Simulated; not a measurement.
# SO₂F₂: geometry at several levels

Wanted for SO₂F₂: geometry at several levels.

Method: the levels named in each step.

**Measured values to compare with.**

NIST CCCBDB Release 22 (SRD 101), experimental dipoles reports, for the gas of F2O2S: dipole moment 1.12 D.

The results are compared with them further down.

### 1 The structure to begin with

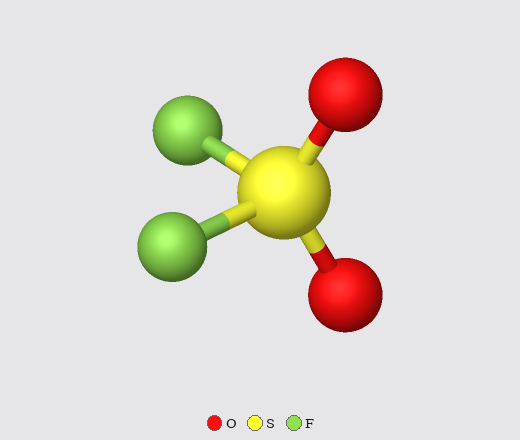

Start, viewed from a chosen angle; oxygen red, sulfur yellow, fluorine green.

Coordinates:

```xyz
5

O    -0.2473   -1.1270   -0.9686
S    -0.0745   -0.1846    0.0524
O    -0.3701   -0.4037    1.4035
F    -0.7582    1.1869   -0.4017
F     1.4039    0.4138   -0.0530
```

### 2 A rough first relaxation, PBE-D4/def2-SVP

The input, input.yaml:

```yaml
crystal:
  periodic: [false, false, false]
  atoms:
    - { symbol: O, position_ang: [-0.24735, -1.12704, -0.96862] }
    - { symbol: S, position_ang: [-0.07447, -0.18461, 0.05237] }
    - { symbol: O, position_ang: [-0.37012, -0.4037, 1.40345] }
    - { symbol: F, position_ang: [-0.75821, 1.18687, -0.40173] }
    - { symbol: F, position_ang: [1.40389, 0.41378, -0.05296] }
basis:
  gaussian: { orbitals: def2-SVP }
hamiltonian:
  xc: pbe
  dispersion: d4
relax:
  f_tol: 0.03
  max_steps: 200
```

Run with:

```console
$ dft run input.yaml --threads 2 --pin off --max-ram 5120MiB --backend cpu --events-out ev --progress --plain --runs-dir out
```

The program printed, shortened:

```text
Warning: RAYON_NUM_THREADS=2 ignored (pool sized by the plan → 2); use --threads N
[...]
Functional definition: PBE
[...]
787 factors; their error is unknown
[...]
mean field -20336.50334369 eV, -747.3527133035 hartree, gradient 3.8e-5 eV, S^2 0.000000; 0 other end points of the search recorded, 0 dependent functions left out
[...]
reference -20336.50335390 eV, -747.3527136787 hartree; 25, 25 occupied and 49, 49 virtual orbitals, 787 factors
relax step   1: F+E_penalty+E_count = -20336.60412184 eV  Δ(F+E_penalty+E_count) = +0.000e0 eV  max|allowed force component| = 3.525e0 eV/Å  Δτ_max = 0.0000 Å  (26 SCF iters, accepted)
[...]
relax step   3: F+E_penalty+E_count = -20336.77356882 eV  Δ(F+E_penalty+E_count) = -4.349e-2 eV  max|allowed force component| = 2.827e-1 eV/Å  Δτ_max = 0.0365 Å  (26 SCF iters, accepted)
[...]
relax step   4: F+E_penalty+E_count = -20336.77628150 eV  Δ(F+E_penalty+E_count) = -2.713e-3 eV  max|allowed force component| = 2.159e-2 eV/Å  Δτ_max = 0.0090 Å  (26 SCF iters, accepted)
787 factors; their error is unknown
[...]
mean field -20336.67622710 eV, -747.3590666517 hartree, gradient 1.7e-5 eV, S^2 0.000000; 1 other end points of the search recorded, 0 dependent functions left out
[...]
reference -20336.67623749 eV, -747.3590670336 hartree; 25, 25 occupied and 49, 49 virtual orbitals, 787 factors
Total energy: -20336.77629190 eV, -747.3627439651 hartree
Atom 0 at    -0.244957    -1.142072    -1.015135 Å, force    -0.006117    -0.021594    -0.009964 eV/Å
Atom 1 at    -0.072176    -0.178929     0.050811 Å, force     0.001025     0.002503    -0.000666 eV/Å
Atom 2 at    -0.373073    -0.390047     1.450322 Å, force    -0.007677    -0.012583     0.019669 eV/Å
Atom 3 at    -0.782276     1.193093    -0.404587 Å, force     0.014339     0.012998    -0.003235 eV/Å
Atom 4 at     1.426222     0.403255    -0.048901 Å, force    -0.001571     0.018676    -0.005804 eV/Å
Dipole moment:     0.045327     0.112369    -0.031922 e Å
```

It took 5.1 s on 2 threads of Intel Xeon Platinum 8175M at 2.50GHz (Skylake/Cascade Lake), shared host; peak memory 0.15 GiB.

The steps of the relaxation:

| step | E - E(step 1) (eV) | largest force component (eV/Å) |
| --- | --- | --- |
| 1 | 0.0000 | 3.5252 |
| 2 | -0.1260 | 1.7079 |
| 3 | -0.1694 | 0.2828 |
| 4 | -0.1722 | 0.0216 |

Step 1 is the start.

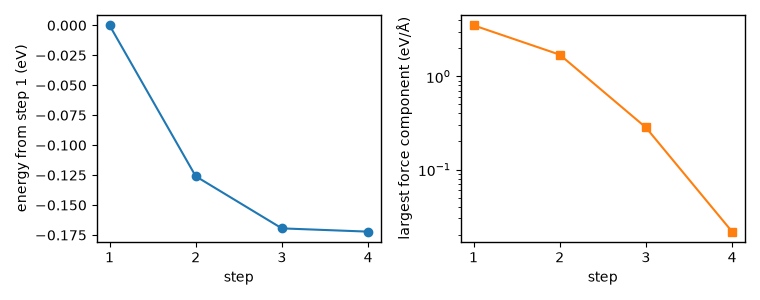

Energy and largest force along the relaxation.

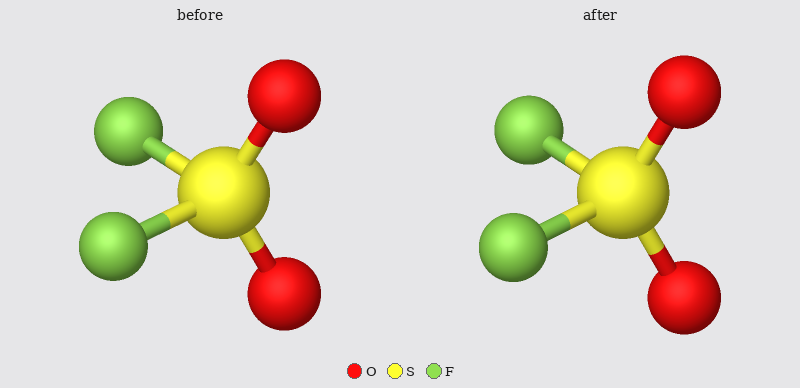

The structure before (left) and after (right) the relaxation, drawn at the same scale.

Before: Bond lengths: O1–S2 1.400 Å, S2–O3 1.400 Å, S2–F4 1.598 Å, S2–F5 1.598 Å. Angles: O1–S2–O3 124.9°, O1–S2–F4 108.5°, O1–S2–F5 108.6°, O3–S2–F4 108.5°, O3–S2–F5 108.5°, F4–S2–F5 93.2°.

After: Bond lengths: O1–S2 1.447 Å, S2–O3 1.447 Å, S2–F4 1.611 Å, S2–F5 1.611 Å. Angles: O1–S2–O3 126.2°, O1–S2–F4 107.8°, O1–S2–F5 107.8°, O3–S2–F4 107.8°, O3–S2–F5 107.8°, F4–S2–F5 94.9°.

### 3 Relaxation, HF/STO-3G

The input, input.yaml:

```yaml
crystal:
  periodic: [false, false, false]
  atoms:
    - { symbol: O, position_ang: [-0.24495717, -1.14207217, -1.01513496] }
    - { symbol: S, position_ang: [-0.07217592, -0.1789292, 0.05081129] }
    - { symbol: O, position_ang: [-0.37307302, -0.39004718, 1.45032161] }
    - { symbol: F, position_ang: [-0.78227607, 1.19309337, -0.40458705] }
    - { symbol: F, position_ang: [1.42622218, 0.40325518, -0.04890089] }
basis:
  gaussian: { orbitals: STO-3G }
hamiltonian:
  xc: hf
relax:
  f_tol: 0.002
  max_steps: 150
```

Run with:

```console
$ dft run input.yaml --threads 2 --pin off --max-ram 5120MiB --backend cpu --events-out ev --progress --plain --runs-dir out
```

The program printed, shortened:

```text
Warning: RAYON_NUM_THREADS=2 ignored (pool sized by the plan → 2); use --threads N
[...]
Functional definition: HF
[...]
427 factors; integrals over basis functions are off by at most 3.7e-6 eV
[...]
mean field -20041.20153603 eV, -736.5005720349 hartree, gradient 3.4e-5 eV, S^2 0.000000; 0 other end points of the search recorded, 0 dependent functions left out
[...]
reference -20041.20153603 eV, -736.5005720349 hartree; 25, 25 occupied and 4, 4 virtual orbitals, 427 factors
relax step   1: F+E_penalty+E_count = -20041.20153603 eV  Δ(F+E_penalty+E_count) = +0.000e0 eV  max|allowed force component| = 8.526e0 eV/Å  Δτ_max = 0.0000 Å  (33 SCF iters, accepted)
[...]
relax step   3: F+E_penalty+E_count = -20042.82428628 eV  Δ(F+E_penalty+E_count) = -6.820e-1 eV  max|allowed force component| = 1.728e0 eV/Å  Δτ_max = 0.1006 Å  (37 SCF iters, accepted)
[...]
427 factors; integrals over basis functions are off by at most 2.8e-6 eV
mean field -20043.03121602 eV, -736.5678115344 hartree, gradient 1.6e-5 eV, S^2 0.000000; 1 other end points of the search recorded, 0 dependent functions left out
[...]
reference -20043.03121602 eV, -736.5678115344 hartree; 25, 25 occupied and 4, 4 virtual orbitals, 427 factors
Total energy: -20043.03121602 eV, -736.5678115344 hartree
Atom 0 at    -0.234686    -1.250817    -1.320393 Å, force     0.000028     0.000071    -0.000014 eV/Å
Atom 1 at    -0.076447    -0.189519     0.053820 Å, force    -0.000027    -0.000068     0.000019 eV/Å
Atom 2 at    -0.394953    -0.310077     1.763754 Å, force     0.000028     0.000067    -0.000025 eV/Å
Atom 3 at    -0.789389     1.218159    -0.412602 Å, force    -0.000000    -0.000040     0.000012 eV/Å
Atom 4 at     1.449215     0.417555    -0.052068 Å, force    -0.000028    -0.000030     0.000008 eV/Å
Dipole moment:     0.096966     0.240381    -0.068283 e Å
```

Run time: 4.1 s. Hardware: 2 threads of Intel Xeon Platinum 8175M at 2.50GHz (Skylake/Cascade Lake), shared host; peak memory 0.11 GiB.

Step by step:

| step | E - E(step 1) (eV) | largest force component (eV/Å) |
| --- | --- | --- |
| 1 | 0.0000 | 8.5258 |
| 2 | -0.9408 | 5.0355 |
| 3 | -1.6227 | 1.7278 |
| 4 | -1.5628 | 4.7258 |
| 5 | -1.7868 | 0.5262 |
| 6 | -1.8238 | 0.1647 |
| 7 | -1.8296 | 0.0197 |
| 8 | -1.8297 | 0.0040 |
| 9 | -1.8297 | 0.0001 |

Step 1 is the start. Step 4 was tried and not accepted.

Before: Bond lengths: O1–S2 1.447 Å, S2–O3 1.447 Å, S2–F4 1.611 Å, S2–F5 1.611 Å. Angles: O1–S2–O3 126.2°, O1–S2–F4 107.8°, O1–S2–F5 107.8°, O3–S2–F4 107.8°, O3–S2–F5 107.8°, F4–S2–F5 94.9°.

After: Bond lengths: O1–S2 1.744 Å, S2–O3 1.744 Å, S2–F4 1.645 Å, S2–F5 1.645 Å. Angles: O1–S2–O3 135.6°, O1–S2–F4 105.0°, O1–S2–F5 105.0°, O3–S2–F4 105.0°, O3–S2–F5 105.0°, F4–S2–F5 93.9°.

### 4 Relaxation, HF/6-31G*

Edit input.yaml of step 3 so:

```diff
@@ -9,3 +9,3 @@
 basis:
-  gaussian: { orbitals: STO-3G }
+  gaussian: { orbitals: "6-31G*" }
 hamiltonian:
```

Run with:

```console
$ dft run input.yaml --threads 2 --pin off --max-ram 5120MiB --backend cpu --events-out ev --progress --plain --runs-dir out
```

The program printed, shortened:

```text
Warning: RAYON_NUM_THREADS=2 ignored (pool sized by the plan → 2); use --threads N
[...]
[... 1 set-up line as earlier in the session ...]
[...]
721 factors; integrals over basis functions are off by at most 1.3e-4 eV
[...]
mean field -20299.87728538 eV, -746.0067304867 hartree, gradient 1.1e-5 eV, S^2 0.000000; 0 other end points of the search recorded, 0 dependent functions left out
[...]
reference -20299.87728538 eV, -746.0067304867 hartree; 25, 25 occupied and 54, 54 virtual orbitals, 721 factors
relax step   1: F+E_penalty+E_count = -20299.87728538 eV  Δ(F+E_penalty+E_count) = +0.000e0 eV  max|allowed force component| = 3.807e0 eV/Å  Δτ_max = 0.0000 Å  (38 SCF iters, accepted)
[...]
relax step   6: F+E_penalty+E_count = -20300.35293522 eV  Δ(F+E_penalty+E_count) = -5.220e-4 eV  max|allowed force component| = 2.426e-3 eV/Å  Δτ_max = 0.0053 Å  (27 SCF iters, accepted)
[...]
relax step   7: F+E_penalty+E_count = -20300.35293540 eV  Δ(F+E_penalty+E_count) = -1.827e-7 eV  max|allowed force component| = 8.782e-5 eV/Å  Δτ_max = 0.0001 Å  (21 SCF iters, accepted)
721 factors; integrals over basis functions are off by at most 1.2e-4 eV
[...]
mean field -20300.35293540 eV, -746.0242103025 hartree, gradient 2.1e-5 eV, S^2 0.000000; 1 other end points of the search recorded, 0 dependent functions left out
[...]
reference -20300.35293540 eV, -746.0242103025 hartree; 25, 25 occupied and 54, 54 virtual orbitals, 721 factors
Total energy: -20300.35293540 eV, -746.0242103025 hartree
Atom 0 at    -0.237741    -1.101908    -0.970753 Å, force    -0.000012     0.000005     0.000088 eV/Å
Atom 1 at    -0.064883    -0.160849     0.045675 Å, force     0.000035     0.000086    -0.000024 eV/Å
Atom 2 at    -0.360520    -0.381204     1.392018 Å, force    -0.000004    -0.000045    -0.000076 eV/Å
Atom 3 at    -0.743923     1.140994    -0.386702 Å, force     0.000015    -0.000031     0.000010 eV/Å
Atom 4 at     1.360806     0.388267    -0.047728 Å, force    -0.000033    -0.000014     0.000003 eV/Å
Dipole moment:     0.098098     0.243188    -0.069080 e Å
```

Run time: 7.7 s. Hardware: 2 threads of Intel Xeon Platinum 8175M at 2.50GHz (Skylake/Cascade Lake), shared host; peak memory 0.15 GiB.

The steps of the relaxation:

```
step  E - E(step 1) (eV)  largest force component (eV/Å)
   1              0.0000                          3.8068
   2             -0.3375                          1.9741
   3             -0.4698                          0.3793
   4             -0.4709                          0.7636
   5             -0.4751                          0.1295
   6             -0.4757                          0.0024
   7             -0.4757                          0.0001
```

Step 1 is the start.

Before: Bond lengths: O1–S2 1.447 Å, S2–O3 1.447 Å, S2–F4 1.611 Å, S2–F5 1.611 Å. Angles: O1–S2–O3 126.2°, O1–S2–F4 107.8°, O1–S2–F5 107.8°, O3–S2–F4 107.8°, O3–S2–F5 107.8°, F4–S2–F5 94.9°.

After: Bond lengths: O1–S2 1.396 Å, S2–O3 1.396 Å, S2–F4 1.531 Å, S2–F5 1.531 Å. Angles: O1–S2–O3 124.7°, O1–S2–F4 108.2°, O1–S2–F5 108.2°, O3–S2–F4 108.2°, O3–S2–F5 108.2°, F4–S2–F5 95.2°.

### 5 Relaxation, LDA/def2-SVP

Edit input.yaml of step 4 so:

```diff
@@ -9,5 +9,5 @@
 basis:
-  gaussian: { orbitals: "6-31G*" }
+  gaussian: { orbitals: def2-SVP }
 hamiltonian:
-  xc: hf
+  xc: lda
 relax:
```

Run with:

```console
$ dft run input.yaml --threads 2 --pin off --max-ram 5120MiB --backend cpu --events-out ev --progress --plain --runs-dir out
```

The program printed, shortened:

```text
Warning: RAYON_NUM_THREADS=2 ignored (pool sized by the plan → 2); use --threads N
[...]
Functional definition: SPW92
[...]
787 factors; their error is unknown
[...]
mean field -20250.27927492 eV, -744.1840372211 hartree, gradient 2.5e-6 eV, S^2 0.000000; 0 other end points of the search recorded, 0 dependent functions left out
[...]
reference -20250.27928465 eV, -744.1840375786 hartree; 25, 25 occupied and 49, 49 virtual orbitals, 787 factors
relax step   1: F+E_penalty+E_count = -20250.27927492 eV  Δ(F+E_penalty+E_count) = +0.000e0 eV  max|allowed force component| = 7.978e-1 eV/Å  Δτ_max = 0.0000 Å  (29 SCF iters, accepted)
[...]
relax step   5: F+E_penalty+E_count = -20250.31237061 eV  Δ(F+E_penalty+E_count) = -8.580e-6 eV  max|allowed force component| = 2.433e-2 eV/Å  Δτ_max = 0.0011 Å  (23 SCF iters, accepted)
[...]
relax step   6: F+E_penalty+E_count = -20250.31237976 eV  Δ(F+E_penalty+E_count) = -9.145e-6 eV  max|allowed force component| = 2.909e-4 eV/Å  Δτ_max = 0.0006 Å  (20 SCF iters, accepted)
787 factors; their error is unknown
[...]
mean field -20250.31237976 eV, -744.1852538014 hartree, gradient 2.6e-5 eV, S^2 0.000000; 1 other end points of the search recorded, 0 dependent functions left out
[...]
reference -20250.31238938 eV, -744.1852541551 hartree; 25, 25 occupied and 49, 49 virtual orbitals, 787 factors
Total energy: -20250.31238938 eV, -744.1852541551 hartree
Atom 0 at    -0.242213    -1.130608    -1.006717 Å, force    -0.000084    -0.000104     0.000291 eV/Å
Atom 1 at    -0.070624    -0.175081     0.049718 Å, force     0.000029     0.000071    -0.000020 eV/Å
Atom 2 at    -0.369212    -0.385137     1.437252 Å, force    -0.000059    -0.000250    -0.000190 eV/Å
Atom 3 at    -0.766138     1.175752    -0.398459 Å, force     0.000171     0.000100    -0.000022 eV/Å
Atom 4 at     1.401927     0.400375    -0.049285 Å, force    -0.000057     0.000182    -0.000058 eV/Å
Dipole moment:     0.055020     0.136396    -0.038745 e Å
```

Wall time 4.5 s (2 threads of Intel Xeon Platinum 8175M at 2.50GHz (Skylake/Cascade Lake), shared host); peak memory 0.15 GiB.

The steps of the relaxation:

```
step  energy from step 1 (eV)  largest force component (eV/Å)
   1                   0.0000                          0.7978
   2                  -0.0208                          0.5162
   3                  -0.0330                          0.0431
   4                  -0.0331                          0.0269
   5                  -0.0331                          0.0243
   6                  -0.0331                          0.0003
```

Step 1 is the start.

Before: Bond lengths: O1–S2 1.447 Å, S2–O3 1.447 Å, S2–F4 1.611 Å, S2–F5 1.611 Å. Angles: O1–S2–O3 126.2°, O1–S2–F4 107.8°, O1–S2–F5 107.8°, O3–S2–F4 107.8°, O3–S2–F5 107.8°, F4–S2–F5 94.9°.

After: Bond lengths: O1–S2 1.435 Å, S2–O3 1.435 Å, S2–F4 1.584 Å, S2–F5 1.584 Å. Angles: O1–S2–O3 126.1°, O1–S2–F4 107.9°, O1–S2–F5 107.9°, O3–S2–F4 107.9°, O3–S2–F5 107.9°, F4–S2–F5 94.6°.

(Part 1 of 2 ends here.)
